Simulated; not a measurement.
# Charge state 0 of Ta_Al in AlN (P6_3mc), part 2 of 2

How does the lattice of AlN (P6_3mc) respond to Ta_Al at charge 0, and which states lie at the filling edge? The model is a cell of 72 host atoms with 1 Al taken out and 1 Ta put in.

Plane-wave PAW DFT, r2SCAN; relaxation and single points of a defect supercell.

So far: The starting structure; Geometry, r2SCAN.

### Step 3. Single point on the relaxed structure

Level of this step: plane-wave PAW DFT, r2SCAN; single point of a neutral defect supercell on the structure relaxed with r2SCAN; PAW set soft_1.

The relaxed structure is kept and the sampling changed to a 2×2×2 shifted mesh. This run also reports how far each state near the gap is spread.

The sampling is now a 2×2×2 shifted mesh.

The input, q0.point/input.yaml:

```yaml
crystal:
  checkpoint: "../q0.relax.run"
  host: checkpoint
basis:
  ecutwfc: 500
  xc_grid: 2
hamiltonian:
  xc: r2scan
  pseudopotentials: { kind: paw, paw: { folder: soft_1 } }
kpoints:
  mp_grid: { grid: [2, 2, 2], shift: [0.5, 0.5, 0.5] }
scf:
  occupations: { method: fermi_dirac, width: 0.01 }
  max_iter: 80
output:
  forces: true
  eigenvalues: true
  charged_corrections:
    epsilon: [4.49, 4.49, 4.72]
    static_epsilon: [8.15, 8.15, 9.65]
    defect_position: [0.444444, 0.555556, 0.499602]
  eigenstates: { localisation: true }
  populations: true
  band_densities: [{ bands: [v1, v1] }, { bands: [c1, c1] }]
  write_density: true
  write_potential: true
  volumetric_format: npy
checkpoint:
  read: "../q0.relax.run"
  write: "../q0.point.run"
  compress: false
  write_wavefunctions: false
  write_every: 100000
```

Started as:

```
dft run input.yaml --threads 4 --pin off --max-ram 7536MiB --backend cpu --events-out ev --progress --plain --runs-dir out
```

Numbers of over 12 decimals in the logs are rounded to 6 here.

What it wrote:

```text
[...]
crystal.checkpoint: the structure is that of <dir>, a `relax` run, at its step 13: its result, under r2scan at a charge of 0 e; 72 atoms read, 0 with a starting moment; crystal.structure_sha256 for this input is
[...]
Crystal: 72 atoms, lattice volume = 748.907 Å³
Basis set: ecut = 500 eV, 18913 PW (Γ), exchange–correlation on 144×144×150 points (8 copies of the dense FFT grid, shifted against one another)
Bands: 221, of which v1, the nominal top of the filled ones, is band 149 counted from 1 (148 counted from 0)
Symmetry: 1 space group operations
[...]
k-points: 4 of 8 (time reversal used)
[...]
Stability of the state it starts from, as read at its close in the unpolarized treatment: not read negative (Ritz values of 1 − χ₀K, real part plus size of imaginary part, from 0.99 to 1.8, by its mixing steps under no symmetry)
[...]
SCF iter   7: F=-42824.997837 eV  HF=-42824.997837 eV  |F-HF|=4.23e-9  |Δ(HF+E_count)|=   2.38e-8  Δρ=1.40e-6  dr2=1.38e-8  dr2_τ=2.38e-9  ethr=3.36e-11  ⟨swp⟩=13.2  Hψ=5343  notcnv=0
SCF 1 converged in 7 iterations: F = -42824.997837 eV  dr2 = 1.38e-8
[...]
SCF converged after 7 iterations
Free energy (F): -42824.997837 eV
[...]
Internal energy: -42824.997837 eV  (E = F + TS)
E sigma→0 (E₀):  -42824.997837 eV
Fermi energy:    11.428849 eV
[...]
--- Forces (eV/Å), atoms counted from 1 ---
  atom   1  Al     0.02878095    -0.00676183    -0.02152840
  atom   2  Al     0.05628429    -0.02625714     0.02969199
  [... 8 atoms left out ...]
  atom  11  N      0.02912220     0.06160674    -0.05361878
  [... 1 atom left out ...]
  atom  13  Al     0.02218832    -0.02587680    -0.00530869
  [... 19 atoms left out ...]
  atom  33  Al     0.00986031    -0.01660370    -0.01187577
  atom  34  Ta    -0.00598135     0.00337532     0.02969064
  atom  35  N      0.06596213    -0.02517211     0.02411956
  atom  36  N     -0.04207901     0.03965626     0.03202946
  atom  37  Al     0.04471863    -0.01889746    -0.01847194
  [... 2 atoms left out ...]
  atom  40  N     -0.05120406     0.03138256     0.00832594
  [... 2 atoms left out ...]
  atom  43  N     -0.04361722    -0.07321648    -0.06581889
  [... 1 atom left out ...]
  atom  45  Al     0.03850689    -0.01163513    -0.00054994
  [... 27 atoms left out ...]
  max |Σ_I F_I| component: 9.24e-2 eV/Å
--- Band table (eV) ---
[...]
[... further k-points left out ...]
--- Löwdin populations: 72 sites ---
  site symbol       q [e]
     0     Al      1.8634
     1     Al      1.8793
  [... 8 atoms left out ...]
    10      N      5.9309
  [... 1 atom left out ...]
    12     Al      1.8801
  [... 19 atoms left out ...]
    32     Al      1.8880
    33     Ta     12.0409
    34      N      5.9899
    35      N      6.0264
    36     Al      1.8743
  [... 2 atoms left out ...]
    39      N      5.9767
  [... 2 atoms left out ...]
    42      N      5.9311
  [... 1 atom left out ...]
    44     Al      1.8801
  [... 27 atoms left out ...]
  spilling = 0.008338 (of n_electrons = 298.000000)
--- Band densities, each state counted as filled ---
  window                                       electrons  max residual (eV)  cut levels
  bands: [v1, v1]                               2.000000             3.3e-9           0
  bands: [c1, c1]                               2.000000             1.2e-4           0
```

Run time: 77 s. Hardware: 4 threads of Arm Neoverse V2, shared host; peak memory 4.1 GiB; 5 min of CPU time.

Reading the cycles: dr2 is the Hartree energy of the density residual (eV), the measure of convergence; HF is the Harris–Foulkes estimate of the energy, which meets the free energy F at convergence.

Under r2SCAN at a 2×2×2 shifted mesh the largest force component on this structure is 0.07 eV/Å.

States next to the filling edge at the first k-point, on the run's own zero (eigenstates.tsv). The participation number counts the atoms that a state is spread over, of 72; bands count from 0.

| spin | band | energy (eV) | occupation | participation | largest share on | share |
| --- | --- | --- | --- | --- | --- | --- |
| both | 143 | 6.686 | 2.00 | 34.2 | N35 | 0.07 |
| both | 144 | 6.772 | 2.00 | 42.1 | N47 | 0.04 |
| both | 145 | 6.819 | 2.00 | 39.5 | N59 | 0.05 |
| both | 146 | 6.872 | 2.00 | 36.5 | N35 | 0.07 |
| both | 147 | 6.952 | 2.00 | 43.2 | N56 | 0.04 |
| both | 148 | 11.124 | 2.00 | 3.8 | Ta34 | 0.50 |
| both | 149 | 11.785 | 0.00 | 3.8 | Ta34 | 0.49 |
| both | 150 | 12.081 | 0.00 | 8.1 | Ta34 | 0.31 |
| both | 151 | 12.358 | 0.00 | 6.9 | Ta34 | 0.35 |
| both | 152 | 12.901 | 0.00 | 14.0 | Ta34 | 0.23 |
| both | 153 | 13.233 | 0.00 | 65.3 | Al1 | 0.03 |

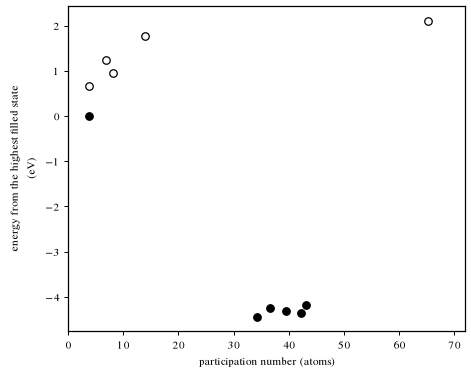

States next to the filling edge at the first k-point: energy against spread. Filled marks are occupied, open marks empty.

Under r2SCAN at the first k-point of a 2×2×2 shifted mesh, the highest filled state is spread over 4 of 72 atoms, and the lowest empty one, 0.66 eV above it, is spread over 4 of 72 atoms.

Löwdin populations of the atoms near the centre, and their excess over far atoms of the same element, which can also hold differences between inequivalent host sites (the log counts sites from 0):

| atom | distance from the centre (Å) | electrons | excess |
| --- | --- | --- | --- |
| Ta34 | 0.35 | 12.041 | - |
| N40 | 1.91 | 5.977 | -0.094 |
| N35 | 2.01 | 5.990 | -0.081 |
| N11 | 2.12 | 5.931 | -0.140 |
| N43 | 2.12 | 5.931 | -0.140 |
| N36 | 2.99 | 6.026 | -0.045 |
| Al37 | 3.06 | 1.874 | 0.011 |
| Al45 | 3.06 | 1.880 | 0.017 |

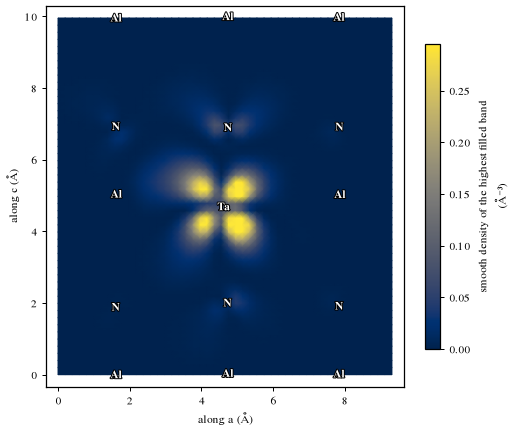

Smooth density of the highest filled band in the ac plane at fractional y = 0.556, through the centre, with atoms of Al and N and Ta within 0.45 Å of it.

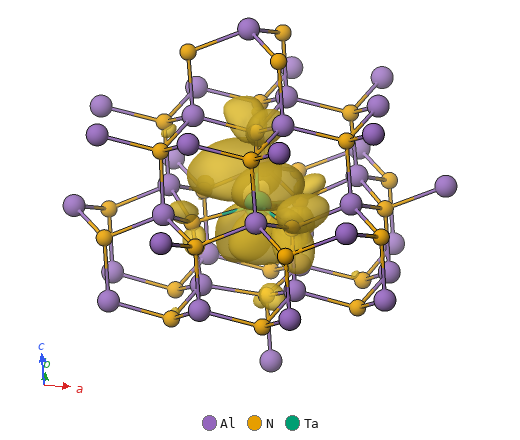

Surface of smooth density of the highest filled band = 0.016 Å⁻³, which holds about 70 % of the integral of its size. Atoms within 5.5 Å of the centre are drawn.

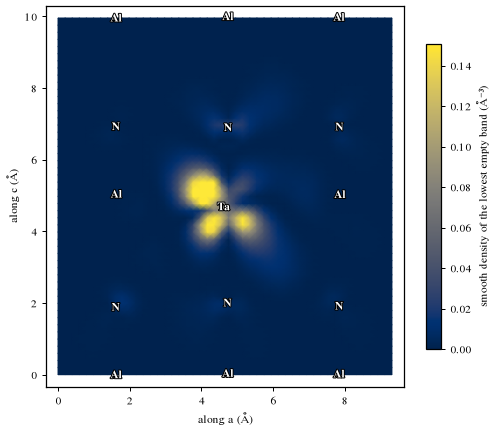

Smooth density of the lowest empty band in the ac plane at fractional y = 0.556, through the centre, with atoms of Al and N and Ta within 0.45 Å of it.

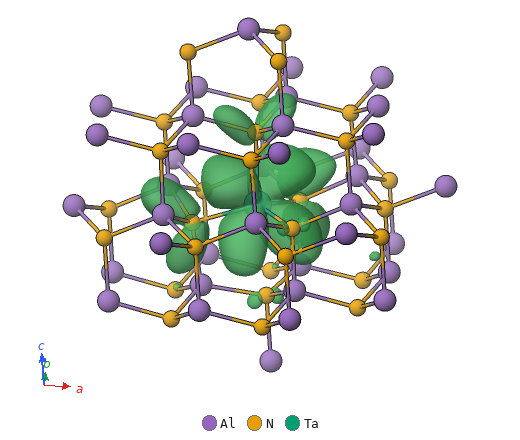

Surface of smooth density of the lowest empty band = 0.015 Å⁻³, which holds about 70 % of the integral of its size. Atoms within 5.5 Å of the centre are drawn.

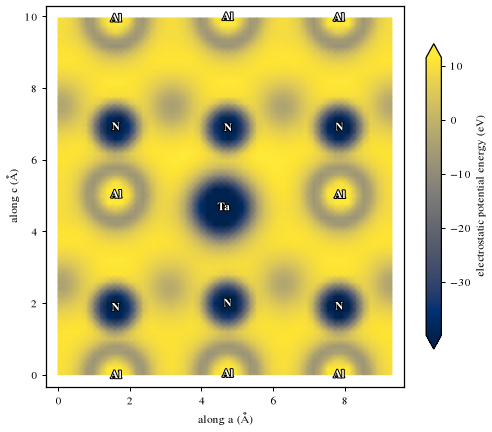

Electrostatic potential energy in the ac plane at fractional y = 0.556, through the centre, with atoms of Al and N and Ta within 0.45 Å of it. With pseudopotentials it is smooth inside the atoms' cores, unlike the true potential.

From the caveats of place-levels on the r2SCAN run of this state at a 2×2×2 shifted mesh, each cut to its opening words:

- charge 0: its displacements don't fall off away from the defect: farther atoms stand 0.016 Å off the host's places

### Step 4. Results

| Property | Result |
| --- | --- |
| charge | 0 |
| total moment | none, the run has no spin polarisation |
| energy over the lowest state of this charge, uncorrected | 0.50 eV |
| energy gained in the first finished relaxation of this state as set up | 3.99 eV, from the randomly displaced start |
| largest displacement from the ideal sites | 0.35 Å |
| neighbours of Ta34 | N 1.96, N 1.96, N 2.12, N 2.22, N 2.69, Al 2.88, Al 2.88 Å |
| move of Ta34 off its site | 0.35 Å |
| highest filled state at the first k-point | spread over 4 of 72 atoms |
| lowest empty state at the first k-point | 0.66 eV above it, spread over 4 of 72 atoms |

**Reading.** At charge 0 the cell relaxes by 3.99 eV from its start (a figure that depends in part on that start) in its first finished relaxation; after the last one (r2SCAN) atoms stand up to 0.35 Å from the ideal sites; at the first k-point the highest filled state is spread over 4 of 72 atoms and the lowest empty one lies 0.66 eV above it. place-levels (r2SCAN) holds charge 0 at 2 μB (lowest) and 0 μB (0.50 eV over the lowest), and puts (+1/0) at 3.54 eV and (0/−1) at 4.82 eV above the valence top, with a gap of 4.88 eV. Another run of this charge, with another spin or start, lies 0.50 eV lower under r2SCAN at a 2×2×2 shifted mesh, so this is not the ground state. The energy fell by 3.985 eV from the randomly displaced start; against the sites as typed, Ta34 ends farthest off, by 0.35 Å, once the mean shift is taken out. Keep in mind: r2SCAN makes the gap too small and tends to spread out bound carriers; spin–orbit coupling, which can matter with heavy atoms, is left out.

[Logs are printed without paths, hosts, clocks, repeated set-up lines and the standing remarks that a program may print on its own settings, such as how far it seeks lower states.]

[Hosts, paths, dates, database ids (printed as entryN), source tags and the programs' standing remarks are cut or masked in the printed files.]

[A defect's name tells the site on which it was built; relaxed atoms can leave that site.]

[For some hosts the program warned that the k-mesh of the response run may be too coarse for force constants and the static dielectric constant; such warnings are not shown here.]
